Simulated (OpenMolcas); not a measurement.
# Multiconfigurational calculation, with input and output: Os⁴⁺

- system: Os⁴⁺.
- method: state-averaged SS-CASPT2, IPEA shift 0.5, real shift 0.25 hartree, active space 4 electrons in the shell 5d, basis ANO-RCC-VQZP, DKH4 scalar Hamiltonian, spin-orbit coupling by RASSI with atomic mean-field integrals (OpenMolcas)

**The input**
```
&GATEWAY
Coord
1

Os 0.0 0.0 0.0
Basis=ANO-RCC-VQZP
Group=XYZ
NoMove
AngMom=0.0 0.0 0.0
AMFI
&SEWARD
Relativistic=R04O02
&RASSCF
FileOrb=start.orb
Symmetry=1
Spin=5
nActEl=4 0 0
Inactive=15 19
Ras2=5 0
CIRoot=5 5 1
SDav=5
CIMx=300
Iter=120 100
PrWF=0.3
OrbListing=Nothing
MaxOrb=0
Atom
>>> COPY $Project.JobIph JOB001
&RASSCF
FileOrb=start.orb
Symmetry=1
Spin=3
nActEl=4 0 0
Inactive=15 19
Ras2=5 0
CIRoot=45 45 1
SDav=45
CIMx=300
Iter=120 100
PrWF=0.3
OrbListing=Nothing
MaxOrb=0
Atom
>>> COPY $Project.JobIph JOB002
&RASSCF
FileOrb=start.orb
Symmetry=1
Spin=1
nActEl=4 0 0
Inactive=15 19
Ras2=5 0
CIRoot=50 50 1
SDav=50
CIMx=300
Iter=120 100
PrWF=0.3
OrbListing=Nothing
MaxOrb=0
Atom
>>> COPY $Project.JobIph JOB003
&RASSI
NrOfJobIphs=3 5 35 22
1 2 3 4 5
1 2 3 4 5 6 7 8 9 10 11 12 13 14 15 16 17 18 19 20 21 22 23 24 25 26 27
28 29 30 31 32 33 34 35
1 2 3 4 5 6 7 8 9 10 11 12 13 14 15 16 17 18 19 20 21 22
IphNames
JOB001
JOB002
JOB003
EJob
SpinOrbit
DIPRint=1.0
SOCoupling=1000.0
Subsets=2
MEES
Property=10
'ANGMOM' 1 'ANGMOM' 2 'ANGMOM' 3 'MLTPL  1' 1 'MLTPL  1' 2 'MLTPL  1' 3
'AMFI' 1 'AMFI' 2 'AMFI' 3 'MLTPL  2' 6
SOProperty=3
'ANGMOM' 1 'ANGMOM' 2 'ANGMOM' 3
>>> COPY JOB001 $Project.JobIph
&CASPT2
Multistate=5 1 2 3 4 5
NoMult
Frozen=15 19
IPEA=0.5
Shift=0.25
MaxIter=60
WThr=0.0 0.3 0.05
PrWF=0.5
NoMix
>>> COPY JOB002 $Project.JobIph
&CASPT2
Multistate=35 1 2 3 4 5 6 7 8 9 10 11 12 13 14 15 16 17 18 19 20 21 22
23 24 25 26 27 28 29 30 31 32 33 34 35
NoMult
Frozen=15 19
IPEA=0.5
Shift=0.25
MaxIter=60
WThr=0.0 0.3 0.05
PrWF=0.5
NoMix
>>> COPY JOB003 $Project.JobIph
&CASPT2
Multistate=22 1 2 3 4 5 6 7 8 9 10 11 12 13 14 15 16 17 18 19 20 21 22
NoMult
Frozen=15 19
IPEA=0.5
Shift=0.25
MaxIter=60
WThr=0.0 0.3 0.05
PrWF=0.5
NoMix
```

The file start.orb holds starting orbitals from an earlier step. A driver script formed the levels outside the program, from RASSI's spin-orbit matrix and the CASPT2 energies (for multi-state variants, the effective Hamiltonian), averaged over the components of each term or state. The log and the time are those of the CASPT2 step.

Hardware: 1 thread of Arm Neoverse V1, 24 GiB of memory available, shared host.

Launched with:
```bash
OMP_NUM_THREADS=1 MOLCAS_MEM=2252 MOLCAS_PROJECT=a pymolcas a.inp > a.log  # once for each step of the input, in one work folder
```

**The program's output (extracts)**
```
--- CASPT2 ---
Orbital specifications:
      -----------------------

      Symmetry species                           1   2
                                                ag  au
      Frozen orbitals                           15  19
      Inactive orbitals                          0   0
      Active orbitals                            5   0
      Secondary orbitals                        46  55
      Deleted orbitals                           0   0
      Number of basis functions                 66  74
Type of calculation                        SS-CASPT2
      Fock operator                              state-specific
      IPEA shift                                 0.50
      Real shift                                 0.25
      Imaginary shift                            0.00
      The input orbitals will be transformed to quasi-canonical
Reference energy:      -17248.4089228571
      E2 (Non-variational):      -0.0301594159
      Shift correction:          -0.0014347113
      E2 (Variational):          -0.0315941272
      Total energy:          -17248.4405169843
      Residual norm:              0.0000003115
      Reference weight:           0.99429
      Contributions to the CASPT2 correlation energy
      Active & Virtual Only:         -0.0301594159
      One Inactive Excited:           0.0000000000
      Two Inactive Excited:           0.0000000000
Reference energy:      -17248.4089228571
      E2 (Non-variational):      -0.0301594183
      Shift correction:          -0.0014347101
      E2 (Variational):          -0.0315941285
      Total energy:          -17248.4405169856
      Residual norm:              0.0000003130
      Reference weight:           0.99429
      Contributions to the CASPT2 correlation energy
      Active & Virtual Only:         -0.0301594183
      One Inactive Excited:           0.0000000000
      Two Inactive Excited:           0.0000000000
::    CASPT2 Root  1     Total energy: -17248.44051698
::    CASPT2 Root  2     Total energy: -17248.44051699
::    CASPT2 Root  3     Total energy: -17248.44051700
::    CASPT2 Root  4     Total energy: -17248.44051700
::    CASPT2 Root  5     Total energy: -17248.44051700
--- CASPT2 ---
Orbital specifications:
      -----------------------

      Symmetry species                           1   2
                                                ag  au
      Frozen orbitals                           15  19
      Inactive orbitals                          0   0
      Active orbitals                            5   0
      Secondary orbitals                        46  55
      Deleted orbitals                           0   0
      Number of basis functions                 66  74
Type of calculation                        SS-CASPT2
      Fock operator                              state-specific
      IPEA shift                                 0.50
      Real shift                                 0.25
      Imaginary shift                            0.00
      The input orbitals will be transformed to quasi-canonical
Reference energy:      -17248.3265958381
      E2 (Non-variational):      -0.0369218011
      Shift correction:          -0.0019348100
      E2 (Variational):          -0.0388566112
      Total energy:          -17248.3654524493
      Residual norm:              0.0000002640
      Reference weight:           0.99232
      Contributions to the CASPT2 correlation energy
      Active & Virtual Only:         -0.0369218011
      One Inactive Excited:           0.0000000000
      Two Inactive Excited:           0.0000000000
Reference energy:      -17248.3265958381
      E2 (Non-variational):      -0.0368608652
      Shift correction:          -0.0019239252
      E2 (Variational):          -0.0387847904
      Total energy:          -17248.3653806285
      Residual norm:              0.0000002687
      Reference weight:           0.99236
      Contributions to the CASPT2 correlation energy
      Active & Virtual Only:         -0.0368608652
      One Inactive Excited:           0.0000000000
      Two Inactive Excited:           0.0000000000
::    CASPT2 Root  1     Total energy: -17248.36545245
::    CASPT2 Root  2     Total energy: -17248.36538063
::    CASPT2 Root  3     Total energy: -17248.36530664
::    CASPT2 Root  4     Total energy: -17248.36538697
::    CASPT2 Root  5     Total energy: -17248.36530359
::    CASPT2 Root  6     Total energy: -17248.36565625
::    CASPT2 Root  7     Total energy: -17248.36531369
::    CASPT2 Root  8     Total energy: -17248.36545174
::    CASPT2 Root  9     Total energy: -17248.36527980
::    CASPT2 Root 10     Total energy: -17248.36532400
::    CASPT2 Root 11     Total energy: -17248.36531404
::    CASPT2 Root 12     Total energy: -17248.36917626
::    CASPT2 Root 13     Total energy: -17248.36915466
::    CASPT2 Root 14     Total energy: -17248.36915419
::    CASPT2 Root 15     Total energy: -17248.36089503
::    CASPT2 Root 16     Total energy: -17248.36099846
::    CASPT2 Root 17     Total energy: -17248.36072716
::    CASPT2 Root 18     Total energy: -17248.36080690
::    CASPT2 Root 19     Total energy: -17248.36060252
::    CASPT2 Root 20     Total energy: -17248.36126018
::    CASPT2 Root 21     Total energy: -17248.36054441
::    CASPT2 Root 22     Total energy: -17248.34954353
::    CASPT2 Root 23     Total energy: -17248.34961541
::    CASPT2 Root 24     Total energy: -17248.34956711
::    CASPT2 Root 25     Total energy: -17248.34963377
::    CASPT2 Root 26     Total energy: -17248.34959882
::    CASPT2 Root 27     Total energy: -17248.34967581
::    CASPT2 Root 28     Total energy: -17248.34957118
::    CASPT2 Root 29     Total energy: -17248.34963821
::    CASPT2 Root 30     Total energy: -17248.34963480
--- CASPT2 ---
Orbital specifications:
      -----------------------

      Symmetry species                           1   2
                                                ag  au
      Frozen orbitals                           15  19
      Inactive orbitals                          0   0
      Active orbitals                            5   0
      Secondary orbitals                        46  55
      Deleted orbitals                           0   0
      Number of basis functions                 66  74
Type of calculation                        SS-CASPT2
      Fock operator                              state-specific
      IPEA shift                                 0.50
      Real shift                                 0.25
      Imaginary shift                            0.00
      The input orbitals will be transformed to quasi-canonical
Reference energy:      -17248.2855969962
      E2 (Non-variational):      -0.0403398666
      Shift correction:          -0.0021624858
      E2 (Variational):          -0.0425023525
      Total energy:          -17248.3280993486
      Residual norm:              0.0000001911
      Reference weight:           0.99142
      Contributions to the CASPT2 correlation energy
      Active & Virtual Only:         -0.0403398666
      One Inactive Excited:           0.0000000000
      Two Inactive Excited:           0.0000000000
Reference energy:      -17248.2855969961
      E2 (Non-variational):      -0.0402110370
      Shift correction:          -0.0021505353
      E2 (Variational):          -0.0423615723
      Total energy:          -17248.3279585685
      Residual norm:              0.0000002094
      Reference weight:           0.99147
      Contributions to the CASPT2 correlation energy
      Active & Virtual Only:         -0.0402110370
      One Inactive Excited:           0.0000000000
      Two Inactive Excited:           0.0000000000
::    CASPT2 Root  1     Total energy: -17248.32809935
::    CASPT2 Root  2     Total energy: -17248.32795857
::    CASPT2 Root  3     Total energy: -17248.32799994
::    CASPT2 Root  4     Total energy: -17248.32795658
::    CASPT2 Root  5     Total energy: -17248.32780406
::    CASPT2 Root  6     Total energy: -17248.32790524
::    CASPT2 Root  7     Total energy: -17248.32781437
::    CASPT2 Root  8     Total energy: -17248.32810787
::    CASPT2 Root  9     Total energy: -17248.32774608
::    CASPT2 Root 10     Total energy: -17248.32789111
::    CASPT2 Root 11     Total energy: -17248.32815974
::    CASPT2 Root 12     Total energy: -17248.32789931
::    CASPT2 Root 13     Total energy: -17248.32801405
::    CASPT2 Root 14     Total energy: -17248.32546683
::    CASPT2 Root 15     Total energy: -17248.32539913
::    CASPT2 Root 16     Total energy: -17248.32615627
::    CASPT2 Root 17     Total energy: -17248.32573711
::    CASPT2 Root 18     Total energy: -17248.32575362
::    CASPT2 Root 19     Total energy: -17248.32530756
::    CASPT2 Root 20     Total energy: -17248.32552339
::    CASPT2 Root 21     Total energy: -17248.32582588
::    CASPT2 Root 22     Total energy: -17248.32586103
```

**Spin-orbit levels, grouped by J and assigned**

| Configuration | Level | E (cm⁻¹) | LS purity (%) | Landé g |
| --- | --- | --- | --- | --- |
| 5d⁴ | ⁵D₀ | 0 | 73 | – |
| 5d⁴ | ⁵D₁ | 3,135 | 84 | 1.500 |
| 5d⁴ | ⁵D₂ | 7,121 | 94 | 1.488 |
| 5d⁴ | ⁵D₃ | 9,933 | 90 | 1.466 |
| 5d⁴ | ⁵D₄ | 11,930 | 73 | 1.418 |
| 5d⁴ | ³H₄ | 20,650 | 59 | 0.952 |
| 5d⁴ | ³P₀ | 21,120 | 73 | – |
| 5d⁴ | ³P₁ | 23,800 | 77 | 1.415 |
| 5d⁴ | ³G₃ | 24,950 | 57 | 0.913 |
| 5d⁴ | ³H₅ | 25,330 | 77 | 1.072 |

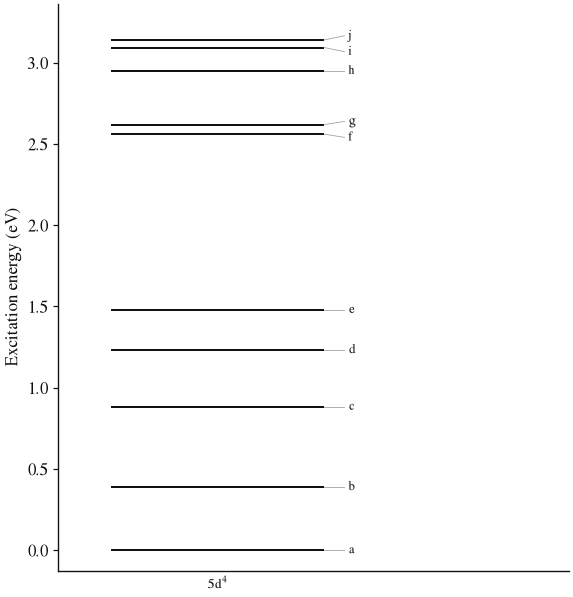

*The lowest computed levels of Os V (Os⁴⁺), 10 of them lettered.*

a: 5d⁴ ⁵D₀ at 0; b: 5d⁴ ⁵D₁ at 0.389 eV; c: 5d⁴ ⁵D₂ at 0.883 eV; d: 5d⁴ ⁵D₃ at 1.23 eV; e: 5d⁴ ⁵D₄ at 1.48 eV; f: 5d⁴ ³H₄ at 2.56 eV; g: 5d⁴ ³P₀ at 2.62 eV; h: 5d⁴ ³P₁ at 2.95 eV; i: 5d⁴ ³G₃ at 3.09 eV; j: 5d⁴ ³H₅ at 3.14 eV.

**Results in brief**

- outcome: converged
- lowest level: 5d⁴ ⁵D₀
- first excited level: 5d⁴ ⁵D₁, 3,135 cm⁻¹ (measured: 4,311)
- energy of the lowest spin-free term: −17248.44052 hartree
- energy of the lowest spin-orbit level: −17248.49514 hartree
- CASPT2 correlation energy: −0.0316 hartree
- largest spread among components of a term: 186.3 cm⁻¹
- lowest reference weight: 0.987
- wall time: 34 s

**Remarks**

The components of ¹G, which symmetry makes degenerate, are split by 186 cm⁻¹ in CASPT2, and those of 4 more by over 50 cm⁻¹. This is an artefact; the levels of such states rest on averages and are uncertain by about as much. To bear in mind: only configurations of the active space are included; spin-free states above about 33,000 cm⁻¹ are left out of the spin-orbit step.
